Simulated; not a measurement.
# InAgTe2 (I-42d): the dielectric response by several routes

Wanted: ε∞ of InAgTe2 (I-42d) from perturbation theory, a sum over states and the RPA step of G0W0, with cost.

Main program and level: unnamed code; linear response on PBE, plane waves, PAW.

In doubt: the program warns that the response may not be converged on this k-mesh (step 2), which bears on dielectric and field responses.

## 1. Starting point

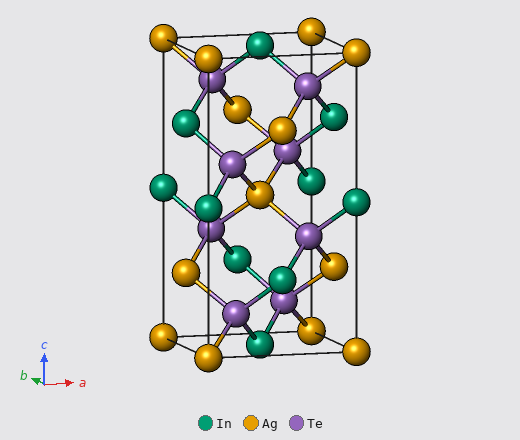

The starting structure, seen slightly off an axis (indium teal, silver orange, tellurium purple). This picture shows the conventional cell, with its axes. Bonds to atoms that aren't drawn are left out. Some periodic images of atoms are drawn too.

Structure file:

```cif
data_structure
_symmetry_space_group_name_H-M 'I-42d'
_symmetry_Int_Tables_number 122
_cell_length_a 6.4672
_cell_length_b 6.4672
_cell_length_c 12.6331
_cell_angle_alpha 90.000
_cell_angle_beta 90.000
_cell_angle_gamma 90.000
_cell_volume 528.38
loop_
_atom_site_label
_atom_site_type_symbol
_atom_site_symmetry_multiplicity
_atom_site_Wyckoff_symbol
_atom_site_fract_x
_atom_site_fract_y
_atom_site_fract_z
_atom_site_occupancy
In1 In 4 b 0.50000 0.50000 0.00000 1
Ag1 Ag 4 a 0.00000 0.00000 0.00000 1
Te1 Te 8 d 0.26180 0.25000 0.12500 1
```

The cell and positions come from the Crystallography Open Database and are kept as given unless a step says otherwise. Spin-orbit coupling is left out unless a step names it.

## 2. Response to a homogeneous field

ε∞ sets how strongly the crystal screens. Perturbation theory gives it with local fields and without a sum over empty bands.

This step: dielectric response by perturbation theory, PBE, plane waves, PAW; PAW set soft_1.

input.yaml

```yaml
crystal:
  lattice:
    - [-3.2336, 3.2336, 6.31655]
    - [3.2336, -3.2336, 6.31655]
    - [3.2336, 3.2336, -6.31655]
  atoms:
    - { symbol: In, position: [0.5, 0.5, 0.0] }
    - { symbol: In, position: [0.25, 0.75, 0.5] }
    - { symbol: Ag, position: [0.0, 0.0, 0.0] }
    - { symbol: Ag, position: [0.75, 0.25, 0.5] }
    - { symbol: Te, position: [0.375, 0.3868, 0.5118] }
    - { symbol: Te, position: [0.6132, 0.125, 0.9882] }
    - { symbol: Te, position: [0.875, 0.8632, 0.4882] }
    - { symbol: Te, position: [0.1368, 0.625, 0.0118] }
kpoints:
  mp_grid: { grid: [6, 6, 6] }
hamiltonian:
  xc: pbe
  pseudopotentials: { kind: paw, paw: { folder: soft_1 } }
scf:
  occupations: { method: fixed }
dielectric: {}
```

The run is started by

```sh
dft run input.yaml --threads 3 --pin off --max-ram 92160MiB --backend cuda --events-out ev --progress --plain --runs-dir out --devices 1 --max-vram 13GiB
```

Numbers of over 12 decimals in the logs are rounded to 6 here.

The program printed:

```text
GPUs: using 1 of 1 available (devices: 1).
Engine: dft, x86_64-unknown-linux-gnu
Pseudopotentials: kind: paw
Pseudopotential: In, paw, valence charge 13, recommended cutoff 420 eV (normal), soft_1/In.paw
Pseudopotential: Ag, paw, valence charge 19, recommended cutoff 420 eV (normal), soft_1/Ag.paw
Pseudopotential: Te, paw, valence charge 16, recommended cutoff 420 eV (normal), soft_1/Te.paw
Functional definition: PBE
  parameter kappa = 0.804
  parameter beta = 0.066725
  exchange = pbe_x(kappa = kappa, mu = beta*pi^2/3)
  correlation = pbe_c(beta = beta)
device memory: the entry about to start is reckoned to put 5.9 GiB on a device that reports 53.5 GiB free (of which the cap on the GPU budget leaves the run 13.0 GiB)
GPU FFT provider: cuFFT
GPU libraries: cuBLAS 13.8.2, cuFFT 12.4.0, cuSOLVER 12.3.4
Crystal: 8 atoms, lattice volume = 264.188 Å³
Basis set: ecut = 420 eV, 5149 PW (Γ), exchange–correlation on 120×120×120 points (8 copies of the dense FFT grid, shifted against one another)
Bands: 77, of which v1, the nominal top of the filled ones, is band 64 counted from 1 (63 counted from 0)
Symmetry: 8 space group operations
k-points: 112 of 216 (irreducible under 1 space group operation, time reversal used)
Non-local potential: In, projectors of the file, l = 0: 2, l = 1: 2, l = 2: 2, l = 3: 1
Non-local potential: Ag, projectors of the file, l = 0: 3, l = 1: 2, l = 2: 2, l = 3: 1
Non-local potential: Te, projectors of the file, l = 0: 2, l = 1: 2, l = 2: 2, l = 3: 1
PAW form: soft (Blöchl's): semilocal exchange-correlation on the pseudo side does not see the compensation charge
PAW one-centre angular grid: In, 590 points (default); XC on 64 Gauss nodes
PAW one-centre angular grid: Ag, 590 points (default); XC on 64 Gauss nodes
PAW one-centre angular grid: Te, 590 points (default); XC on 64 Gauss nodes
Initial density: superposition of atomic densities (chi_scale 0.1, normalization cell, long waves kept (reshape's long-wave potential 0.01 eV rms))
Initial wavefunctions: pseudopotential atomic-orbital guess
GPU buffer pool allocated for 216000 grid points (all kernels)
GPU transforms: local potential and band sums: pruned to the plane-wave sphere, on 54×54×54
Functional: x = pbe(κ = 0.804, μ = 0.219515), c = pbe(β = 0.066725)
SCF iter   1: F=—  HF=-54299.372952 eV  |F-HF|=—  |Δ(HF+E_count)|=         —  Δρ=2.18e-2  dr2=1.16e0  ethr=3.10e-3  ⟨swp⟩=5.0  Hψ=27562  notcnv=0  defer=1228
preconditioner: auto → Resta (q_TF=auto, 2.418 Å⁻¹)  ε∞=3.9  [insulator: Δε(μ)=0.297 eV  Ē_g=11.325 eV  n_scr=68 (ndim 8)  ℏωp=19.4 eV  f_vac=0.096  ε∞_Penn≈3.9]
SCF iter   2: F=—  HF=-54299.248341 eV  |F-HF|=—  |Δ(HF+E_count)|=   1.25e-1  Δρ=1.15e-2  dr2=2.76e-1  ethr=9.07e-4  ⟨swp⟩=2.0  Hψ=12230  notcnv=0  defer=1216
SCF iter   3: F=—  HF=-54299.243894 eV  |F-HF|=—  |Δ(HF+E_count)|=   4.45e-3  Δρ=5.04e-3  dr2=6.88e-2  ethr=2.16e-4  ⟨swp⟩=2.0  Hψ=9988  notcnv=0  defer=1232
SCF iter   4: F=—  HF=-54299.240768 eV  |F-HF|=—  |Δ(HF+E_count)|=   3.13e-3  Δρ=1.01e-3  dr2=4.77e-3  ethr=5.38e-5  ⟨swp⟩=2.2  Hψ=14947  notcnv=0  defer=1232
SCF iter   5: F=—  HF=-54299.244431 eV  |F-HF|=—  |Δ(HF+E_count)|=   3.66e-3  Δρ=3.13e-4  dr2=4.90e-4  ethr=3.72e-6  ⟨swp⟩=2.0  Hψ=11087  notcnv=0  defer=1232
SCF iter   6: F=—  HF=-54299.243269 eV  |F-HF|=—  |Δ(HF+E_count)|=   1.16e-3  Δρ=9.49e-5  dr2=2.49e-5  ethr=3.83e-7  ⟨swp⟩=2.0  Hψ=10910  notcnv=0  defer=1232
SCF iter   7: F=—  HF=-54299.243214 eV  |F-HF|=—  |Δ(HF+E_count)|=   5.56e-5  Δρ=2.58e-5  dr2=1.80e-6  ethr=1.94e-8  ⟨swp⟩=2.0  Hψ=14048  notcnv=0  defer=1013
SCF iter   8: F=—  HF=-54299.244413 eV  |F-HF|=—  |Δ(HF+E_count)|=   1.20e-3  Δρ=8.41e-6  dr2=1.92e-7  ethr=1.40e-9  ⟨swp⟩=2.0  Hψ=12563  notcnv=0  defer=850
SCF iter   9: F=—  HF=-54299.244414 eV  |F-HF|=—  |Δ(HF+E_count)|=   2.52e-7  Δρ=2.67e-6  dr2=2.39e-8  ethr=1.50e-10  ⟨swp⟩=2.0  Hψ=11806  notcnv=0  defer=850
SCF iter  10: F=—  HF=-54299.244414 eV  |F-HF|=—  |Δ(HF+E_count)|=   5.55e-8  Δρ=7.11e-7  dr2=2.32e-9  ethr=1.87e-11  ⟨swp⟩=2.0  Hψ=11806  notcnv=0  defer=850
SCF iter  11: F=—  HF=-54299.244414 eV  |F-HF|=—  |Δ(HF+E_count)|=   5.33e-9  Δρ=2.81e-7  dr2=2.94e-10  ethr=1.81e-12  ⟨swp⟩=2.0  Hψ=10686  notcnv=0  defer=850
SCF iter  12: F=-54299.244414 eV  HF=-54299.244414 eV  |F-HF|=1.46e-11  |Δ(HF+E_count)|=  4.29e-10  Δρ=1.63e-7  dr2=7.25e-11  ethr=1.00e-12  ⟨swp⟩=14.6  Hψ=42861  notcnv=0
SCF 1 converged in 12 iterations: F = -54299.244414 eV  dr2 = 7.25e-11
  greatest PAW one-centre occupation: 1.001 electrons in one spin orbital (limit 2), on the Ag atom at site 3 (counted from 0), in its partial waves of l = 0
the response reads at least the filled bands of the reference SCF and the lowest empty band at each k-point, and that SCF's band table does not vouch for those bands. The notice of the band table in this run's record says why
device memory: the entry about to start is reckoned to put 1.4 GiB on a device that reports 46.9 GiB free (of which the cap on the GPU budget leaves the run 12.3 GiB)
NSCF: frozen V_eff on 1 k-points
device memory: the entry about to start is reckoned to put 1.4 GiB on a device that reports 46.9 GiB free (of which the cap on the GPU budget leaves the run 12.3 GiB)
NSCF: frozen V_eff on 1 k-points
device memory: the entry about to start is reckoned to put 1.4 GiB on a device that reports 46.8 GiB free (of which the cap on the GPU budget leaves the run 12.3 GiB)
NSCF: frozen V_eff on 1 k-points
device memory: the entry about to start is reckoned to put 1.4 GiB on a device that reports 46.8 GiB free (of which the cap on the GPU budget leaves the run 12.3 GiB)
NSCF: frozen V_eff on 1 k-points
device memory: the entry about to start is reckoned to put 0.1 GiB (of the 1.0 GiB reckoned in all, the device holds 0.9 GiB already) on a device that reports 52.4 GiB free (of which the cap on the GPU budget leaves the run 12.3 GiB)
device memory: the entry about to start is reckoned to put 7.5 GiB (of the 8.4 GiB reckoned in all, the device holds 0.9 GiB already) on a device that reports 52.5 GiB free (of which the cap on the GPU budget leaves the run 12.3 GiB)
DFPT response loops at Γ: preconditioner auto → Resta (q_TF=auto, 2.418 Å⁻¹)  ε∞=12.0 (no band partly filled); β = 1.00, the filter's whole step (`scf.mixing.beta` (0.50) is not read by the response loops at its default; to damp them type it under 1.00, their step now; it binds the ground state too); Broyden in place of MSR1
── the response to a field inside a basis, on 10×10×12 k-points: an SCF that follows is theirs, and a resumed run solves both again ──
device memory: the entry about to start is reckoned to put 3.3 GiB on a device that reports 47.4 GiB free (of which the cap on the GPU budget leaves the run 12.3 GiB)
GPU FFT provider: cuFFT
GPU libraries: cuBLAS 13.8.2, cuFFT 12.4.0, cuSOLVER 12.3.4
Bands: 65, of which v1, the nominal top of the filled ones, is band 64 counted from 1 (63 counted from 0)
k-points: 330 of 1200 (irreducible under 2 space group operations, time reversal used)
Initial density: handed on by an earlier stage of this run
Initial wavefunctions: pseudopotential atomic-orbital guess (no wavefunctions were taken with the density)
GPU buffer pool allocated for 216000 grid points (all kernels)
GPU transforms: band sums: pruned to the plane-wave sphere, on 54×54×54
Eigensolver: Dense (330 Hₖ)
SCF iter   1: F=—  HF=-54298.838879 eV  |F-HF|=—  |Δ(HF+E_count)|=         —  Δρ=3.84e-4  dr2=1.54e-4  ethr=1.00e-1
preconditioner: auto → Resta (q_TF=auto, 2.418 Å⁻¹)  ε∞=5.8  [insulator: Δε(μ)=0.634 eV  Ē_g=8.884 eV  n_scr=68 (ndim 8)  ℏωp=19.4 eV  f_vac=0.146  ε∞_Penn≈5.8]
SCF iter   2: F=—  HF=-54298.838815 eV  |F-HF|=—  |Δ(HF+E_count)|=   6.33e-5  Δρ=1.80e-4  dr2=6.42e-5  ethr=1.20e-7
SCF iter   3: F=—  HF=-54298.838816 eV  |F-HF|=—  |Δ(HF+E_count)|=   6.00e-7  Δρ=6.66e-5  dr2=1.28e-5  ethr=5.02e-8
SCF iter   4: F=—  HF=-54298.838816 eV  |F-HF|=—  |Δ(HF+E_count)|=   2.36e-7  Δρ=1.97e-5  dr2=2.30e-6  ethr=9.99e-9
SCF iter   5: F=—  HF=-54298.838816 eV  |F-HF|=—  |Δ(HF+E_count)|=   6.12e-7  Δρ=7.87e-6  dr2=2.75e-7  ethr=1.79e-9
SCF iter   6: F=-54298.838817 eV  HF=-54298.838817 eV  |F-HF|=1.81e-8  |Δ(HF+E_count)|=   3.70e-7  Δρ=2.30e-6  dr2=2.13e-8  ethr=2.15e-10
SCF 1 converged in 6 iterations: F = -54298.838817 eV  dr2 = 2.13e-8
device memory: the entry about to start is reckoned to put 0.1 GiB (of the 2.7 GiB reckoned in all, the device holds 2.6 GiB already) on a device that reports 46.8 GiB free (of which the cap on the GPU budget leaves the run 9.9 GiB)
DFPT response loops at Γ: preconditioner auto → Resta (q_TF=auto, 2.418 Å⁻¹)  ε∞=9.7 (no band partly filled); β = 1.00, the filter's whole step (`scf.mixing.beta` (0.50) is not read by the response loops at its default; to damp them type it under 1.00, their step now; it binds the ground state too); Broyden in place of MSR1
WARN: field response: inside a basis, on 10×10×12 points, no mesh in reach settles it: take ε∞, Z* and everything formed from them with what they may err, as stated (eps_inf_uncertainty, zstar_uncertainty_e), and compare with field_mesh: kpoints on a denser kpoints.mp_grid
SCF converged after 12 iterations
Free energy (F): -54299.244414 eV
Harris-Foulkes:  -54299.244414 eV  (|F-HF|=1.46e-11)
Internal energy: -54299.244414 eV  (E = F + TS)
E sigma→0 (E₀):  -54299.244414 eV
Fermi energy:    7.647786 eV
--- Per-component energies (eV) ---
  E_band       = -2017.249464
  E_kinetic    = 2065.229960
  E_local      = -16522.125012  (includes V_loc(G=0)·N_el)
  E_nonlocal   = 987.166494
  E_hartree    = 7797.024020
  E_xc         = -1090.832029
  E_vxc        = -985.271589  (∫ρ·V_xc dr)
  E_paw        = -35025.043351  (= ΣΔE_a)
  E_vpaw       = -3156.297889  (= ΣTr[D̂ρ^β])
  E_aug_tail   = 0.001363  (compensation charges beyond the density's cutoff)
  E_ewald      = -12510.665858
  E_smearing   = -0.000000  (= −TS)
  E_closure    = -0.000000  (closes the sum)
  Σ components = -54299.244414   (vs F -54299.244414, Δ=0.00e0)
--- Band table (eV; the first three rows and the last of 112) ---
  k-point 0: bands = [... 60 lower, 5.8425, 7.5491, 7.5491, 7.6478, 8.0664, 9.8330, 9.9589, 11.2616, ... 9 higher]
  k-point 1: bands = [... 60 lower, 6.0932, 6.3804, 7.2682, 7.4747, 9.0064, 9.9587, 10.6724, 10.9830, ... 9 higher]
  k-point 2: bands = [... 60 lower, 6.3493, 6.4129, 6.8893, 7.2795, 9.3534, 9.6405, 10.5691, 10.7018, ... 9 higher]
  k-point 111: bands = [... 60 lower, 6.3582, 6.3582, 6.7245, 6.7245, 9.5822, 9.5822, 9.8808, 9.8808, ... 9 higher]
--- Dielectric response (ions clamped): 3 representative field directions + reference, inside a basis on a mesh of 1200 k-points (Σ response iterations 18) ---
  ε∞ (high-frequency dielectric tensor):
       10.423733     0.000000     0.000000
        0.000000    10.423733     0.000000
        0.000000     0.000000    10.529964
  Born effective charges Z* (e; rows j = field, columns β = displacement):
    site 0:
         2.56937   -0.31029    0.00000
         0.31029    2.56937    0.00000
        -0.00000    0.00000    2.85010
    site 1:
         2.56937    0.31029   -0.00000
        -0.31029    2.56937    0.00000
         0.00000    0.00000    2.85010
    site 2:
         1.30939   -0.07895    0.00000
         0.07895    1.30939    0.00000
         0.00000    0.00000    1.17232
    site 3:
         1.30939    0.07895   -0.00000
        -0.07895    1.30939    0.00000
        -0.00000    0.00000    1.17232
    site 4:
        -1.73972    0.00000    0.00000
         0.00000   -2.13904    0.63475
        -0.00000    0.53150   -2.01121
    site 5:
        -2.13904   -0.00000   -0.63475
        -0.00000   -1.73972   -0.00000
        -0.53150   -0.00000   -2.01121
    site 6:
        -1.73972    0.00000   -0.00000
        -0.00000   -2.13904   -0.63475
        -0.00000   -0.53150   -2.01121
    site 7:
        -2.13904    0.00000    0.63475
         0.00000   -1.73972   -0.00000
         0.53150   -0.00000   -2.01121
  Z* charge neutrality: 3.293e-2 e pre-enforcement
  solved inside a basis spanned on kpoints, on 10×10×12 k-points, which do not settle them: ε∞ is read to err by 2.4e0, Z* by 7.3e-1 e (field_mesh: kpoints solves on kpoints); Z* is corrected for what the basis lacks
```

The job ended after 4.2 min (1 × NVIDIA H100 80GB HBM3 (shared by 6 runs) with 3 threads of AMD EPYC 7R13 (Zen 3), shared host; peak memory 18 GiB).

In the SCF lines HF is the Harris–Foulkes energy and dr2 the Hartree energy of the density residual, in eV; the loop may stop once dr2 is under the threshold and the program's other checks hold. Hψ counts applications of the Hamiltonian.

This step gave:

| Item | Value |
| --- | --- |
| stated error of ε∞ | 2.4 |

One over ε∞ averages 0.10, well under the quarter of exact exchange in PBE0, which by this rule of thumb may open the gap too far.

High-frequency dielectric tensor:

```
10.42  0.00  0.00
 0.00 10.42  0.00
 0.00  0.00 10.53
```

Born effective charge (e), principal values of the symmetric part by kind of site:

```csv
atom,atoms with these values,low,middle,high,mean
In1,2,2.57,2.57,2.85,2.66
Ag3,2,1.17,1.31,1.31,1.26
Te5,4,-2.66,-1.74,-1.49,-1.96
```

In full for Ag3:

```
 1.31 -0.08  0.00
 0.08  1.31  0.00
 0.00  0.00  1.17
```

## 3. Independent-particle spectrum

The independent-particle spectrum shows where the oscillator strength lies, before excitons and local fields.

This step: independent-particle optics on PBE, plane waves, PAW; PAW set soft_1.

input.yaml: that of step 2 with these lines changed.

```diff
@@ -21,2 +21,4 @@
   occupations: { method: fixed }
-dielectric: {}
+  n_extra_bands: 181
+output:
+  optics: { e_range: [0, 25], de: 0.1, sigma: 0.2 }
```

The program printed:

```text
[...]
GPUs: using 1 of 1 available (devices: 1).
[...]
GPU FFT provider: cuFFT
GPU libraries: cuBLAS 13.8.2, cuFFT 12.4.0, cuSOLVER 12.3.4
Crystal: 8 atoms, lattice volume = 264.188 Å³
Basis set: ecut = 420 eV, 5149 PW (Γ)
Bands: 245, of which v1, the nominal top of the filled ones, is band 64 counted from 1 (63 counted from 0)
Symmetry: 8 space group operations
[...]
k-points: 30 of 216 (time reversal used)
[...]
GPU buffer pool allocated for 157464 grid points (all kernels)
[...]
SCF iter   1: F=—  HF=-54299.378139 eV  |F-HF|=—  |Δ(HF+E_count)|=         —  Δρ=2.19e-2  dr2=1.17e0  ethr=3.10e-3  ⟨swp⟩=4.9  Hψ=24431  notcnv=0  defer=5336
[...]
SCF iter  11: F=-54299.244436 eV  HF=-54299.244436 eV  |F-HF|=1.46e-11  |Δ(HF+E_count)|=  1.46e-11  Δρ=4.61e-8  dr2=5.32e-12  ethr=1.00e-12  ⟨swp⟩=16.4  Hψ=77036  notcnv=0
SCF 1 converged in 11 iterations: F = -54299.244436 eV  dr2 = 5.32e-12
[...]
Optics k sum: 0 of 30 k-points
Optics k sum: 2 of 30 k-points
[...]
Optics k sum: 30 of 30 k-points
[...]
SCF converged after 11 iterations
Free energy (F): -54299.244436 eV
[...]
Internal energy: -54299.244436 eV  (E = F + TS)
E sigma→0 (E₀):  -54299.244436 eV
Fermi energy:    7.647790 eV
[...]
--- Band table (eV; the first three rows and the last of 30) ---
  k-point 0: bands = [... 60 lower, 5.8425, 7.5491, 7.5491, 7.6478, 8.0664, 9.8330, 9.9589, 11.2616, ... 177 higher]
  k-point 1: bands = [... 60 lower, 6.0932, 6.3805, 7.2682, 7.4747, 9.0064, 9.9587, 10.6724, 10.9830, ... 177 higher]
  k-point 2: bands = [... 60 lower, 6.3493, 6.4130, 6.8893, 7.2795, 9.3534, 9.6405, 10.5691, 10.7018, ... 177 higher]
  k-point 29: bands = [... 60 lower, 6.3582, 6.3582, 6.7245, 6.7245, 9.5822, 9.5822, 9.8808, 9.8808, ... 177 higher]
```

It took 81 s on 1 × NVIDIA H100 80GB HBM3 (shared by 6 runs) with 3 threads; peak memory 4.3 GiB.

This step gave:

```yaml
eps_infinity_without_local_fields_xx_yy_zz: 11.11, 11.11, 11.38
electrons_in_the_f_sum_xx_yy_zz: 102.4, 102.4, 102.5
bands_in_the_explicit_sum_the_static_value_is_completed_to_all_bands: 245
```

The sum gives ε∞ = 11.11 and 11.38 without local fields.

The ε₂ has structure finer than the step of the table below, so its rows give means over 2 eV, whole bins alone (the curve runs from 0 to 25 eV). Peaks (eV: height): xx=yy 2.1: 9.40, 4.2: 13.7; zz 2.0: 9.39, 3.6: 12.9, 5.4: 10.7.

Independent particles, no local fields, Gaussian width 0.2 eV. The ε₂ by photon energy; means over each step:

```csv
photon energy (eV),xx=yy,zz
2,5.90,5.67
4,10.2,9.59
6,6.83,7.32
8,2.83,2.91
10,1.17,1.23
12,0.702,0.706
14,0.581,0.595
16,0.438,0.436
18,0.408,0.423
20,0.366,0.361
22,0.264,0.263
24,0.248,0.246
```

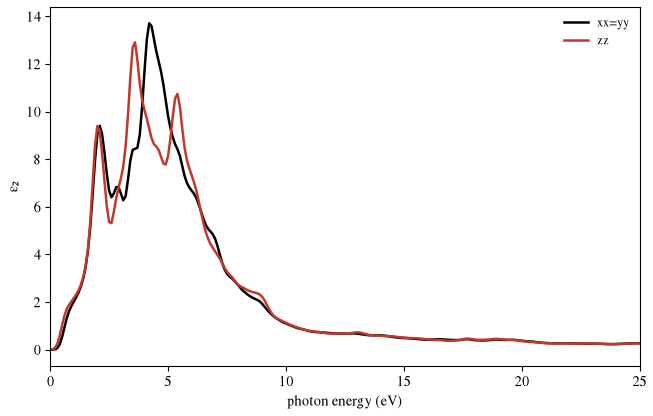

ε₂, plotted against photon energy.

[end of part 1 of 2]

[Paths, hosts, dates, memory and timing lines, banners, echoed tables and standing remarks are left out of the program output.]

[Logs are printed without paths, hosts, clocks, repeated set-up lines and the standing remarks that a program may print on its own settings, such as how far it seeks lower states.]

[Runs of the session that timed out or met a known fault of the program may be left out.]

[Cells called generated may have been cut or substituted from an entry of the Crystallography Open Database or the Materials Project.]

[Hosts, paths, dates, database ids (printed as entryN), source tags and the programs' standing remarks are cut or masked in the printed files.]
